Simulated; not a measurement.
# Te_P in GaP: formation energy and charge states

Te on a P site (Te_P) in GaP (F4̄3m), in a supercell of 54 atoms. The energies are r²SCAN results of an electronic-structure code. Formation energies are given with chemical potentials of the pure elements. For P that is the P-rich limit. Other conditions shift all charge states alike, by an amount that depends on the compounds of Te too. The solid line is the lowest formation energy, dotted lines continue each charge state, and the slope is the charge.

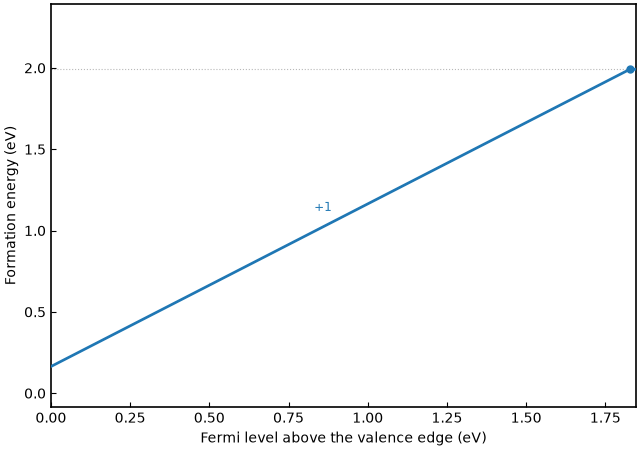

## Exercises

1. Which charge state is the lowest with the Fermi level 0.4 eV above the valence edge, and what does the defect cost there?
2. Where is the level ε(+1/0)?
3. Does it act as a donor or an acceptor when the Fermi level is in the middle of the gap?

## Answers

1. +1, at 0.56 eV.
2. 1.83 eV above the valence edge, which is 0.02 eV below the conduction edge.
3. As a donor: it is positively charged.

Levels within about 0.2 eV of a band edge can't be told from shallow ones in a cell of 54 atoms. Charge states from +1 to −1 were run. In charge state −1 carriers would sit in a band of the host, so it is left out. The corrections for finite cell size reach 0.35 eV. The gap is 1.85 eV in r²SCAN, as a rule still less than the measured one. Te is taken from the pure element. If one of its compounds is more stable under these conditions, the defect costs more, by the same amount in every charge state.

Values given without a source come from calculations.

Wall times in the study that this comes from, which may hold more runs than are used here, all on 4 threads of Intel Xeon Platinum 8259CL at 2.50GHz (Skylake/Cascade Lake), shared host:

| run | level | formula | atoms | charge | k-mesh | cutoff | runs | wall time |
| --- | --- | --- | --- | --- | --- | --- | --- | --- |
| relaxation of atoms | r2SCAN | Ga27TeP26 | 54 | -1 | 2×2×2 | 500 eV | 1 | 6.5 min |
| relaxation of atoms | r2SCAN, spin-polarised | Ga27TeP26 | 54 | 0 | 2×2×2 | 500 eV | 1 | 16 min |
| relaxation of atoms | r2SCAN | Ga27TeP26 | 54 | +1 | 2×2×2 | 500 eV | 1 | 7.4 min |
| relaxation of atoms | r2SCAN, spin-polarised | Ga27TeP26 | 54 | -1 | 2×2×2 | 500 eV | 1 | 17 min |
| relaxation of atoms | r2SCAN | GaP | 2 | 0 | 6×6×6 | 500 eV | 1 | 2.8 s |
| SCF, from a saved state | r2SCAN | Ga27TeP26 | 54 | -1 | 2×2×2 | 500 eV | 1 | 79 s |
| SCF, from a saved state | r2SCAN, spin-polarised | Ga27TeP26 | 54 | 0 | 2×2×2 | 500 eV | 3 | 5.5 to 5.9 min each |
| SCF and fields at the nuclei, from a saved state | r2SCAN, spin-polarised | Ga27TeP26 | 54 | 0 | 2×2×2 | 500 eV | 1 | 2.7 min |
| SCF, from a saved state | r2SCAN | Ga27TeP26 | 54 | +1 | 2×2×2 | 500 eV | 1 | 83 s |
| SCF and fields at the nuclei, from a saved state | r2SCAN, spin-polarised | Ga27TeP26 | 54 | -1 | 2×2×2 | 500 eV | 1 | 2.7 min |
| SCF and bands | r2SCAN | GaP | 2 | 0 | 6×6×6 | 500 eV | 1 | 3.9 s |
| place-levels (post-processing) | r2SCAN | Ga27TeP26 | 54 | 0 | – | – | 1 | 0.62 s |

Each time is that of one step. Some steps read the files of earlier runs, which need not all be listed here.
